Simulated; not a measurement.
**An electron started on one V atom in VClO (Pmmn)**

Aim: find out whether an added electron stays on one V atom in VClO (Pmmn) by distorting the lattice there, how its energy compares with the band edge, and how the answer depends on the level of theory. The model is a cell of 48 host atoms.

Method: plane-wave PAW DFT, PBEsol+U; relaxation of all atoms of a supercell at fixed charge in a uniform background; PAW set soft_1.

### Step 1. The starting structure

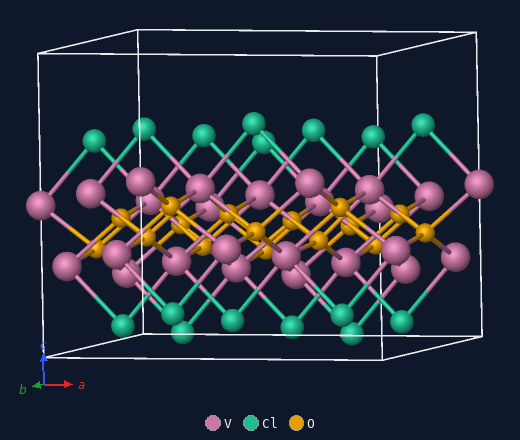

The starting structure, seen slightly off an axis (vanadium pink, chlorine teal, oxygen orange). Some periodic images of atoms are drawn too.

The cell holds 48 atoms: 16 V, 16 Cl and 16 O. Cell: a = 10.077 Å, b = 10.077 Å, c = 8.349 Å, α = 90.0°, β = 90.0°, γ = 82.7°. It derives from VClO (space group Pmmn). Nearest the centre at fractional (0.375, 0.625, 0.110): V14 at 0.00 Å, O24 at 2.10 Å, O47 at 2.10 Å, O22 at 2.21 Å, O45 at 2.21 Å, Cl20 at 2.38 Å, Cl43 at 2.38 Å, V15 at 3.12 Å. The cell carries charge −1.

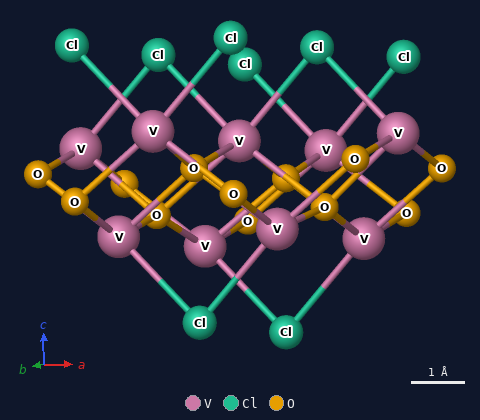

The atoms within 5 Å of the centre.

The host's dielectric constants go in as inputs: (4.61, 3.97, 3.24) for the electrons alone, (9.13, 9.05, 3.93) with the ions, computed on the host (DFPT, PBEsol+U).

The cell's shortest repeat is 8.3 Å.

The centre named in tables marks the trial (one V atom), and distances without another origin count from it. The distances above are those of the displaced start. The host is magnetic; its moments were started antiferromagnetic in the unit cell, high spin, and no other order was tried. Moments below are changes from the cell without the carrier.

### Step 2. Relaxation with the electron, PBEsol+U (4 eV)

U stands in for exact exchange at the cost of a semilocal run. Since the answer hangs on its value, the start is relaxed again for each U. U acts on V d 4.0 eV, through orthogonalised atomic orbitals. A carrier doesn't trap itself from the perfect lattice, where equivalent sites compete, so the atoms around the trial site start displaced and the site's starting moment is changed by the carrier's spin. The total moment is locked to the host's, changed by one carrier.

The input, qm1_M1_trap.U4relax/input.yaml:

```yaml
crystal:
  lattice:
    - [6.65694836, 7.56533007, 0.0]
    - [-6.65694836, 7.56533007, 0.0]
    - [0.0, 0.0, 8.3486129]
  atoms:
    - { symbol: V, position: [0.125, 0.375, 0.109837], spin: 2.0 }
    - { symbol: V, position: [0.375, 0.125, 0.109837], spin: 2.0 }
    - { symbol: V, position: [0.125, 0.125, 0.890163], spin: -2.0 }
    - { symbol: V, position: [0.375, 0.375, 0.890163], spin: -2.0 }
    - { symbol: Cl, position: [0.0, 0.25, 0.686395] }
    - { symbol: Cl, position: [0.25, 0.0, 0.686395] }
    - { symbol: Cl, position: [0.0, 0.0, 0.313605] }
    - { symbol: Cl, position: [0.25, 0.25, 0.313605] }
    - { symbol: O, position: [0.0, 0.0, 0.959243] }
    - { symbol: O, position: [0.25, 0.25, 0.959243] }
    - { symbol: O, position: [0.0, 0.25, 0.040757] }
    - { symbol: O, position: [0.25, 0.0, 0.040757] }
    - { symbol: V, position: [0.125, 0.875, 0.109837], spin: 2.0 }
    - { symbol: V, position: [0.375, 0.625, 0.109837], spin: 3.0 }
    - { symbol: V, position: [0.125, 0.625, 0.890163], spin: -2.0 }
    - { symbol: V, position: [0.375, 0.875, 0.890163], spin: -2.0 }
    - { symbol: Cl, position: [0.0, 0.75, 0.686395] }
    - { symbol: Cl, position: [0.25, 0.5, 0.686395] }
    - { symbol: Cl, position: [0.0, 0.5, 0.313605] }
    - { symbol: Cl, position: [0.25, 0.75, 0.313605] }
    - { symbol: O, position: [0.0, 0.5, 0.959243] }
    - { symbol: O, position: [0.242865, 0.757135, 0.950499] }
    - { symbol: O, position: [0.0, 0.75, 0.040757] }
    - { symbol: O, position: [0.2424, 0.4924, 0.036565] }
    - { symbol: V, position: [0.625, 0.375, 0.109837], spin: 2.0 }
    - { symbol: V, position: [0.875, 0.125, 0.109837], spin: 2.0 }
    - { symbol: V, position: [0.625, 0.125, 0.890163], spin: -2.0 }
    - { symbol: V, position: [0.875, 0.375, 0.890163], spin: -2.0 }
    - { symbol: Cl, position: [0.5, 0.25, 0.686395] }
    - { symbol: Cl, position: [0.75, 0.0, 0.686395] }
    - { symbol: Cl, position: [0.5, 0.0, 0.313605] }
    - { symbol: Cl, position: [0.75, 0.25, 0.313605] }
    - { symbol: O, position: [0.5, 0.0, 0.959243] }
    - { symbol: O, position: [0.75, 0.25, 0.959243] }
    - { symbol: O, position: [0.5, 0.25, 0.040757] }
    - { symbol: O, position: [0.75, 0.0, 0.040757] }
    - { symbol: V, position: [0.625, 0.875, 0.109837], spin: 2.0 }
    - { symbol: V, position: [0.875, 0.625, 0.109837], spin: 2.0 }
    - { symbol: V, position: [0.625, 0.625, 0.890163], spin: -2.0 }
    - { symbol: V, position: [0.875, 0.875, 0.890163], spin: -2.0 }
    - { symbol: Cl, position: [0.5, 0.75, 0.686395] }
    - { symbol: Cl, position: [0.75, 0.5, 0.686395] }
    - { symbol: Cl, position: [0.5, 0.5, 0.313605] }
    - { symbol: Cl, position: [0.75, 0.75, 0.313605] }
    - { symbol: O, position: [0.507135, 0.492865, 0.950499] }
    - { symbol: O, position: [0.75, 0.75, 0.959243] }
    - { symbol: O, position: [0.5076, 0.7576, 0.036565] }
    - { symbol: O, position: [0.75, 0.5, 0.040757] }
  host:
    repeats: [2, 2, 1]
    atoms:
      - { symbol: V, position: [0.25, 0.75, 0.109837], spin: 2.0 }
      - { symbol: V, position: [0.75, 0.25, 0.109837], spin: 2.0 }
      # ... 10 more atoms of the perfect host
total_charge: -1
basis:
  ecutwfc: 420
  xc_grid: 2
hamiltonian:
  xc: pbesol
  hubbard:
    sites: [{ species: V, l: d, u_eff: 4.0 }]
    projectors: ortho-atomic
  pseudopotentials: { kind: paw, paw: { folder: soft_1 }, xc_functional: pbe }
kpoints:
  mp_grid: { grid: [1, 1, 1] }
magnetization:
  spin_polarized: true
  initial_magnetization: 1
  spin_locking: { lock_magnetization: hard }
scf:
  occupations: { method: fixed }
  max_iter: 60
output:
  forces: true
  charged_corrections:
    epsilon: [4.61, 3.97, 3.24]
    static_epsilon: [9.13, 9.05, 3.93]
    defect_position: [0.375, 0.625, 0.109837]
relax:
  f_tol: 0.025
  max_steps: 60
  random_displacement: { amplitude: 0.02, seed: 5425 }
checkpoint:
  write: "../qm1_M1_trap.U4relax.run"
  compress: false
  write_wavefunctions: true
  write_every: 100000
```

On the command line:

```
dft run input.yaml --threads 4 --pin off --max-ram 9420MiB --backend cpu --events-out ev --progress --plain --runs-dir out
```

Numbers of over 12 decimals in the logs are rounded to 6 here.

Log:

```text
[... repeated set-up lines and file paths are left out, and long positions are rounded to six places ...]
Engine: dft, aarch64-unknown-linux-gnu
Pseudopotentials: kind: paw
Pseudopotential: V, paw, valence charge 13, recommended cutoff 420 eV (normal), soft_1/V.paw
Pseudopotential: Cl, paw, valence charge 7, recommended cutoff 420 eV (normal), soft_1/Cl.paw
Pseudopotential: O, paw, valence charge 6, recommended cutoff 420 eV (normal), soft_1/O.paw
Functional definition: PBEsol
  exchange = pbesol_x
  correlation = pbesol_c
Crystal: 48 atoms, lattice volume = 840.906 Å³
Basis set: ecut = 420 eV, 16437 PW (Γ), exchange–correlation on 144×144×120 points (8 copies of the dense FFT grid, shifted against one another)
Bands: 257, of which v1, the nominal top of the filled ones, is band 209 counted from 1 (208 counted from 0)
Symmetry: 1 space group operations
k-points: 1
Non-local potential: V, projectors of the file, l = 0: 3, l = 1: 2, l = 2: 3, l = 3: 1
Non-local potential: Cl, projectors of the file, l = 0: 2, l = 1: 2, l = 2: 1
Non-local potential: O, projectors of the file, l = 0: 2, l = 1: 2, l = 2: 1
PAW form: soft (Blöchl's): semilocal exchange-correlation on the pseudo side does not see the compensation charge
PAW frozen core: V, regenerated for the run's functional, and the local potential with it (the file was generated under x = pbe(κ = 0.804, μ = 0.219515), c = pbe(β = 0.066725))
PAW frozen core: Cl, regenerated for the run's functional, and the local potential with it (the file was generated under x = pbe(κ = 0.804, μ = 0.219515), c = pbe(β = 0.066725))
PAW frozen core: O, regenerated for the run's functional, and the local potential with it (the file was generated under x = pbe(κ = 0.804, μ = 0.219515), c = pbe(β = 0.066725))
PAW one-centre angular grid: V, 590 points (default); XC on 64 Gauss nodes
PAW one-centre angular grid: Cl, 110 points (default); XC on 64 Gauss nodes
PAW one-centre angular grid: O, 110 points (default); XC on 64 Gauss nodes
Initial density: superposition of atomic densities (chi_scale 0.1, normalization cell, long waves kept (reshape's long-wave potential 0.61 eV rms))
Starting moments: Σ|m| = 33 μB on 16 of 48 sites
Initial wavefunctions: pseudopotential atomic-orbital guess
Functional: x = pbesol(κ = 0.804, μ = 0.123457), c = pbesol(β = 0.046)
SCF iter   1: F=—  HF=-72147.919173 eV  |F-HF|=—  |Δ(HF+E_count)|=         —  Δρ=1.05e-1 (↑1.04e-1 ↓1.05e-1)  dr2=8.43e2  dr2_m=1.68e1  M=1.000 μB ∫|m|=59.219 μB  β_m=0.30  ethr=3.10e-3  ⟨swp⟩=5.0  Hψ=1626  notcnv=0  defer=86
preconditioner: auto → Resta (q_TF=auto, 2.427 Å⁻¹)  ε∞=8.9  [insulator: Δε(μ)=0.099 eV  Ē_g=7.726 eV  n_scr=198 (ndim 8)  ℏωp=21.8 eV  f_vac=0.126  ε∞_Penn≈8.9]
spin=Collinear: Resta preconditioning applied to the charge; magnetization (m = ρ↑ − ρ↓) channel mixes plain (no charge-response kernel on spin).
SCF iter   2: F=—  HF=-72099.282986 eV  |F-HF|=—  |Δ(HF+E_count)|=    4.86e1  Δρ=3.60e-2 (↑3.60e-2 ↓3.59e-2)  dr2=2.59e1  dr2_m=4.65e0  M=1.000 μB ∫|m|=38.576 μB  β_m=0.29  ethr=3.10e-3  ⟨swp⟩=3.0  Hψ=1160  notcnv=0  defer=86
SCF iter   3: F=—  HF=-72100.667187 eV  |F-HF|=—  |Δ(HF+E_count)|=    1.38e0  Δρ=2.69e-2 (↑2.69e-2 ↓2.40e-2)  dr2=1.41e1  dr2_m=2.54e0  M=1.000 μB ∫|m|=38.881 μB  β_m=0.57  ethr=3.10e-3  ⟨swp⟩=2.5  Hψ=933  notcnv=0  defer=84
SCF iter   4: F=—  HF=-72107.346253 eV  |F-HF|=—  |Δ(HF+E_count)|=    6.68e0  Δρ=2.97e-2 (↑2.97e-2 ↓1.95e-2)  dr2=1.87e1  dr2_m=2.24e0  M=1.000 μB ∫|m|=37.836 μB  β_m=0.61  ethr=3.10e-3  ⟨swp⟩=2.0  Hψ=965  notcnv=0  defer=85
SCF iter   5: F=—  HF=-72111.277634 eV  |F-HF|=—  |Δ(HF+E_count)|=    3.93e0  Δρ=1.78e-2 (↑1.78e-2 ↓1.28e-2)  dr2=6.77e0  dr2_m=7.04e-1  M=1.000 μB ∫|m|=35.762 μB  β_m=0.56  ethr=3.10e-3  ⟨swp⟩=2.0  Hψ=925  notcnv=0  defer=88
SCF iter   6: F=—  HF=-72111.131774 eV  |F-HF|=—  |Δ(HF+E_count)|=   1.46e-1  Δρ=6.63e-3 (↑6.63e-3 ↓5.95e-3)  dr2=9.67e-1  dr2_m=1.65e-1  M=1.000 μB ∫|m|=35.127 μB  β_m=0.73  ethr=1.62e-3  ⟨swp⟩=2.0  Hψ=837  notcnv=0  defer=89
SCF iter   7: F=—  HF=-72111.507026 eV  |F-HF|=—  |Δ(HF+E_count)|=   3.75e-1  Δρ=3.38e-3 (↑3.38e-3 ↓2.94e-3)  dr2=3.31e-1  dr2_m=2.90e-2  M=1.000 μB ∫|m|=34.698 μB  β_m=0.79  ethr=2.32e-4  ⟨swp⟩=3.0  Hψ=805  notcnv=0  defer=92
SCF iter   8: F=—  HF=-72111.582713 eV  |F-HF|=—  |Δ(HF+E_count)|=   7.57e-2  Δρ=1.90e-3 (↑1.90e-3 ↓1.76e-3)  dr2=1.07e-1  dr2_m=3.99e-3  M=1.000 μB ∫|m|=34.414 μB  β_m=0.75  ethr=7.95e-5  ⟨swp⟩=3.0  Hψ=788  notcnv=0  defer=93
SCF iter   9: F=—  HF=-72111.582670 eV  |F-HF|=—  |Δ(HF+E_count)|=   4.29e-5  Δρ=9.46e-4 (↑9.46e-4 ↓9.37e-4)  dr2=2.75e-2  dr2_m=2.31e-3  M=1.000 μB ∫|m|=34.359 μB  β_m=0.86  ethr=2.57e-5  ⟨swp⟩=2.5  Hψ=859  notcnv=0  defer=93
SCF iter  10: F=—  HF=-72111.592007 eV  |F-HF|=—  |Δ(HF+E_count)|=   9.34e-3  Δρ=6.19e-4 (↑6.19e-4 ↓5.24e-4)  dr2=8.51e-3  dr2_m=7.17e-4  M=1.000 μB ∫|m|=34.354 μB  β_m=0.83  ethr=6.61e-6  ⟨swp⟩=3.0  Hψ=840  notcnv=0  defer=93
SCF iter  11: F=—  HF=-72111.596007 eV  |F-HF|=—  |Δ(HF+E_count)|=   4.00e-3  Δρ=4.05e-4 (↑3.00e-4 ↓4.05e-4)  dr2=2.18e-3  dr2_m=4.11e-4  M=1.000 μB ∫|m|=34.346 μB  β_m=0.92  ethr=2.04e-6  ⟨swp⟩=2.0  Hψ=921  notcnv=0  defer=93
SCF iter  12: F=—  HF=-72111.599389 eV  |F-HF|=—  |Δ(HF+E_count)|=   3.38e-3  Δρ=3.39e-4 (↑2.38e-4 ↓3.39e-4)  dr2=1.35e-3  dr2_m=2.38e-4  M=1.000 μB ∫|m|=34.356 μB  β_m=0.96  ethr=5.24e-7  ⟨swp⟩=2.0  Hψ=844  notcnv=0  defer=93
SCF iter  13: F=—  HF=-72111.603101 eV  |F-HF|=—  |Δ(HF+E_count)|=   3.71e-3  Δρ=2.86e-4 (↑1.61e-4 ↓2.86e-4)  dr2=8.10e-4  dr2_m=1.61e-4  M=1.000 μB ∫|m|=34.359 μB  β_m=0.98  ethr=3.25e-7  ⟨swp⟩=3.0  Hψ=859  notcnv=0  defer=93
SCF iter  14: F=—  HF=-72111.605542 eV  |F-HF|=—  |Δ(HF+E_count)|=   2.44e-3  Δρ=2.40e-4 (↑1.17e-4 ↓2.40e-4)  dr2=4.50e-4  dr2_m=1.12e-4  M=1.000 μB ∫|m|=34.361 μB  β_m=0.42  ethr=1.94e-7  ⟨swp⟩=2.5  Hψ=851  notcnv=0  defer=93
SCF iter  15: F=—  HF=-72111.607174 eV  |F-HF|=—  |Δ(HF+E_count)|=   1.63e-3  Δρ=2.00e-4 (↑7.92e-5 ↓2.00e-4)  dr2=2.11e-4  dr2_m=8.90e-5  M=1.000 μB ∫|m|=34.365 μB  β_m=0.34  ethr=1.08e-7  ⟨swp⟩=2.5  Hψ=855  notcnv=0  defer=93
SCF iter  16: F=—  HF=-72111.609537 eV  |F-HF|=—  |Δ(HF+E_count)|=   2.36e-3  Δρ=1.54e-4 (↑5.82e-5 ↓1.54e-4)  dr2=1.38e-4  dr2_m=5.29e-5  M=1.000 μB ∫|m|=34.364 μB  β_m=0.76  ethr=5.06e-8  ⟨swp⟩=3.5  Hψ=1060  notcnv=0  defer=93
SCF iter  17: F=—  HF=-72111.611992 eV  |F-HF|=—  |Δ(HF+E_count)|=   2.46e-3  Δρ=9.03e-5 (↑4.86e-5 ↓9.03e-5)  dr2=8.89e-5  dr2_m=1.55e-5  M=1.000 μB ∫|m|=34.361 μB  β_m=0.97  ethr=3.31e-8  ⟨swp⟩=4.5  Hψ=1301  notcnv=0  defer=93
[...]
SCF iter   3: F=—  HF=-72111.845498 eV  |F-HF|=—  |Δ(HF+E_count)|=   1.30e-4  Δρ=2.72e-5 (↑2.72e-5 ↓2.68e-5)  dr2=1.57e-5  dr2_m=9.67e-7  M=1.000 μB ∫|m|=34.378 μB  β_m=0.61  ethr=4.19e-8  ⟨swp⟩=2.0  Hψ=847  notcnv=0  defer=84
SCF iter   4: F=—  HF=-72111.846881 eV  |F-HF|=—  |Δ(HF+E_count)|=   1.38e-3  Δρ=1.21e-5 (↑1.21e-5 ↓1.16e-5)  dr2=2.17e-6  dr2_m=3.77e-7  M=1.000 μB ∫|m|=34.378 μB  β_m=0.80  ethr=3.75e-9  ⟨swp⟩=2.0  Hψ=719  notcnv=0  defer=84
SCF iter   5: F=—  HF=-72111.846884 eV  |F-HF|=—  |Δ(HF+E_count)|=   3.22e-6  Δρ=8.61e-6 (↑8.31e-6 ↓8.61e-6)  dr2=1.09e-6  dr2_m=1.97e-7  M=1.000 μB ∫|m|=34.378 μB  β_m=0.90  ethr=5.22e-10  ⟨swp⟩=2.5  Hψ=835  notcnv=0  defer=84
SCF iter   6: F=—  HF=-72111.846887 eV  |F-HF|=—  |Δ(HF+E_count)|=   2.46e-6  Δρ=6.27e-6 (↑6.18e-6 ↓6.27e-6)  dr2=5.15e-7  dr2_m=1.09e-7  M=1.000 μB ∫|m|=34.378 μB  β_m=0.95  ethr=2.61e-10  ⟨swp⟩=3.0  Hψ=934  notcnv=0  defer=84
SCF iter   7: F=—  HF=-72111.846888 eV  |F-HF|=—  |Δ(HF+E_count)|=   1.12e-6  Δρ=5.39e-6 (↑5.16e-6 ↓5.39e-6)  dr2=3.42e-7  dr2_m=8.05e-8  M=1.000 μB ∫|m|=34.378 μB  β_m=0.98  ethr=1.23e-10  ⟨swp⟩=2.5  Hψ=841  notcnv=0  defer=84
SCF iter   8: F=—  HF=-72111.846890 eV  |F-HF|=—  |Δ(HF+E_count)|=   1.87e-6  Δρ=4.68e-6 (↑4.01e-6 ↓4.68e-6)  dr2=2.54e-7  dr2_m=5.05e-8  M=1.000 μB ∫|m|=34.378 μB  β_m=0.99  ethr=8.21e-11  ⟨swp⟩=3.5  Hψ=1048  notcnv=0  defer=84
SCF iter   9: F=—  HF=-72111.846891 eV  |F-HF|=—  |Δ(HF+E_count)|=   1.15e-6  Δρ=3.87e-6 (↑3.31e-6 ↓3.87e-6)  dr2=1.71e-7  dr2_m=3.62e-8  M=1.000 μB ∫|m|=34.378 μB  β_m=0.99  ethr=6.09e-11  ⟨swp⟩=3.0  Hψ=1045  notcnv=0  defer=84
SCF iter  10: F=—  HF=-72111.846893 eV  |F-HF|=—  |Δ(HF+E_count)|=   1.66e-6  Δρ=3.21e-6 (↑3.15e-6 ↓3.21e-6)  dr2=2.21e-7  dr2_m=1.64e-8  M=1.000 μB ∫|m|=34.378 μB  β_m=0.98  ethr=4.11e-11  ⟨swp⟩=3.0  Hψ=1072  notcnv=0  defer=84
SCF iter  11: F=—  HF=-72111.846893 eV  |F-HF|=—  |Δ(HF+E_count)|=   5.94e-7  Δρ=2.50e-6 (↑2.50e-6 ↓2.43e-6)  dr2=1.45e-7  dr2_m=6.52e-9  M=1.000 μB ∫|m|=34.378 μB  β_m=0.90  ethr=4.11e-11  ⟨swp⟩=3.0  Hψ=1069  notcnv=0  defer=84
SCF iter  12: F=-72111.846893 eV  HF=-72111.846893 eV  |F-HF|=1.11e-9  |Δ(HF+E_count)|=   8.90e-8  Δρ=1.14e-6 (↑1.14e-6 ↓1.03e-6)  dr2=1.90e-8  dr2_m=3.00e-9  M=1.000 μB ∫|m|=34.378 μB  ethr=2.40e-11  ⟨swp⟩=4.5  Hψ=1562  notcnv=0
SCF 6 converged in 12 iterations: F = -72111.846893 eV  dr2 = 1.90e-8
relax step   6: F+E_penalty+E_count = -72111.84689333 eV  Δ(F+E_penalty+E_count) = -3.850e-4 eV  max|allowed force component| = 9.114e-3 eV/Å  Δτ_max = 0.0051 Å  (12 SCF iters, accepted)
NSCF: frozen V_eff on 1 k-points
the band table was solved once a step of the walk had ended and its energy, with any forces and stress, was formed, with the checks that follow a solve (1803 applications of the Hamiltonian). They found nothing against the state; [...]
SCF converged after 12 iterations
Stability checked in part: among states of this total moment the steps that led to this state did not find it unstable. No probe was made; neither looks for a lower state of another moment (fixed_total_moment; see scf.lower_state_search)
Magnetization: 1.0000 μB (209.0000 up, 208.0000 down)
Absolute magnetization: 34.4518 μB (∫|ρ↑−ρ↓|, with the PAW one-centre terms)
Spin contamination: 16.1500 ħ² per cell (⟨S²⟩ above its minimum at these occupations)
Per-site moments (μB) at R_I (Å): [(1.515945, 0.790161), (1.523068, 0.812850), (-1.518302, 0.809332), [... 45 left out ...]
Free energy (F): -72111.846893 eV
Harris-Foulkes:  -72111.846893 eV  (|F-HF|=1.11e-9)
Internal energy: -72111.846893 eV  (E = F + TS)
E sigma→0 (E₀):  -72111.846893 eV
Fermi energy:    6.245711 (↑ 6.245711, ↓ 5.294644) eV
--- Per-component energies (eV) ---
  E_band       = -5088.546807
  E_kinetic    = 9855.123103
  E_local      = -58869.801566  (includes V_loc(G=0)·N_el)
  E_nonlocal   = 2670.777189
  E_hartree    = 25512.307340
  E_xc         = -4652.342858
  E_vxc        = -5617.163729  (∫ρ·V_xc dr)
  E_hubbard    = 32.489261  (on-site DFT+U / exact-exchange correction)
  E_vhub       = -39.776335  (the Hubbard potential's part of the band-sum identity)
  E_paw        = -30359.284644  (= ΣΔE_a)
  E_vpaw       = -4112.353229  (= ΣTr[D̂ρ^β])
  E_aug_tail   = 0.030317  (compensation charges beyond the density's cutoff)
  E_ewald      = -16305.359425
  E_core_change = 4.214391  (= ΣΔE_core)
  E_smearing   = -0.000000  (= −TS)
  E_closure    = -0.000000  (closes the sum)
  E_deformation_potential = -13.125492  (in the stress; not in F)
  Σ components = -72111.846893   (vs F -72111.846893, Δ=0.00e0)
--- Forces (eV/Å), atoms counted from 1 ---
  atom   1  V      0.00118082     0.00911407     0.00064458
  atom   2  V      0.00333187     0.00439368     0.00082002
  [... 1 atom left out ...]
  atom   4  V     -0.00233651    -0.00586482     0.00332603
  [... 9 atoms left out ...]
  atom  14  V      0.00376125     0.00408412     0.00278330
  atom  15  V      0.00547449     0.00239775     0.00321235
  atom  16  V      0.00199820     0.00688140     0.00431859
  [... 3 atoms left out ...]
  atom  20  Cl     0.00447337    -0.00208962    -0.00033877
  [... 1 atom left out ...]
  atom  22  O     -0.00166655    -0.00371456    -0.00586769
  [... 1 atom left out ...]
  atom  24  O      0.00085527    -0.00576821    -0.00088815
  [... 18 atoms left out ...]
  atom  43  Cl    -0.00112953    -0.00000217    -0.00001422
  [... 1 atom left out ...]
  atom  45  O     -0.00098518     0.00369378     0.00056582
  [... 1 atom left out ...]
  atom  47  O     -0.00095827     0.00184511     0.00484262
  [... 1 atom left out ...]
  max |Σ_I F_I| component: 8.32e-6 eV/Å
--- Charged-cell corrections in eV (Makov–Payne, q = -1.000 e, ε = [9.130, 9.050, 3.930]) ---
  F (periodic)     = -72111.846893  (uncorrected; the corrections below are reported, never added to it)
  E_corr1          = +0.309081  (monopole, q²α_M/2ε̄L, of the cell on which ε is isotropic)
  F Makov-Payne    = -72111.537812  (F + E_corr1; no measured alignment; for a localised charge, not one spread in a band: unchecked)
  no potential alignment in this run, which stands beside a crystal: run the host's input off dft write-host-input, and read the two finished runs by dft place-levels (neither reads a slab, a wire or a sheet, whose cell leaves a vacuum)
--- Band table (eV) ---
  k-point 0 ↑: bands = ["-59.4035", "-59.4035", "-59.3884", "-59.2907", [... 249 left out ...] "10.0854", "10.1113", "10.1135", "10.1900"]
  k-point 0 ↓: bands = ["-59.4344", "-59.4337", "-59.4320", "-59.4318", [... 249 left out ...] "10.2022", "10.2105", "10.2395", "10.2447"]
Occupation matrices written to <dir>
--- The result so far, ahead of a search for a lower minimum behind the relaxation; the run's own can be another ---
--- Relaxed structure (6 steps of the walk, 5 accepted, 0 SCFs on fresh bases) ---
  F+E_penalty+E_count = -72111.84689333 eV   max|allowed force component| = 9.114e-3 eV/Å
  atoms:
    - { symbol: V, position: [0.124509, 0.374568, 0.110369] }
    - { symbol: V, position: [0.375064, 0.125120, 0.108885] }
    [... 1 atom left out ...]
    - { symbol: V, position: [0.374446, 0.376671, 0.892035] }
    [... 9 atoms left out ...]
    - { symbol: V, position: [0.375090, 0.625167, 0.114510] }
    - { symbol: V, position: [0.126628, 0.624474, 0.891979] }
    - { symbol: V, position: [0.375779, 0.873600, 0.891948] }
    [... 3 atoms left out ...]
    - { symbol: Cl, position: [0.243433, 0.757148, 0.318189] }
    [... 1 atom left out ...]
    - { symbol: O, position: [0.246939, 0.753346, 0.954783] }
    [... 1 atom left out ...]
    - { symbol: O, position: [0.244472, 0.494499, 0.036967] }
    [... 18 atoms left out ...]
    - { symbol: Cl, position: [0.506928, 0.493349, 0.318107] }
    [... 1 atom left out ...]
    - { symbol: O, position: [0.503337, 0.496923, 0.954605] }
    [... 1 atom left out ...]
    - { symbol: O, position: [0.505793, 0.755779, 0.036855] }
    [... 49 atoms left out ...]
```

It took 2.5 min on 4 threads of Arm Neoverse V1, shared host; peak memory 1.6 GiB.

(Continued in part 2 of 3.)

[Logs are printed without paths, hosts, clocks, repeated set-up lines and the standing remarks that a program may print on its own settings, such as how far it seeks lower states.]

[Hosts, paths, dates, database ids (printed as entryN), source tags and the programs' standing remarks are cut or masked in the printed files.]

[For some hosts the program warned that the k-mesh of the response run may be too coarse for force constants and the static dielectric constant; such warnings are not shown here.]
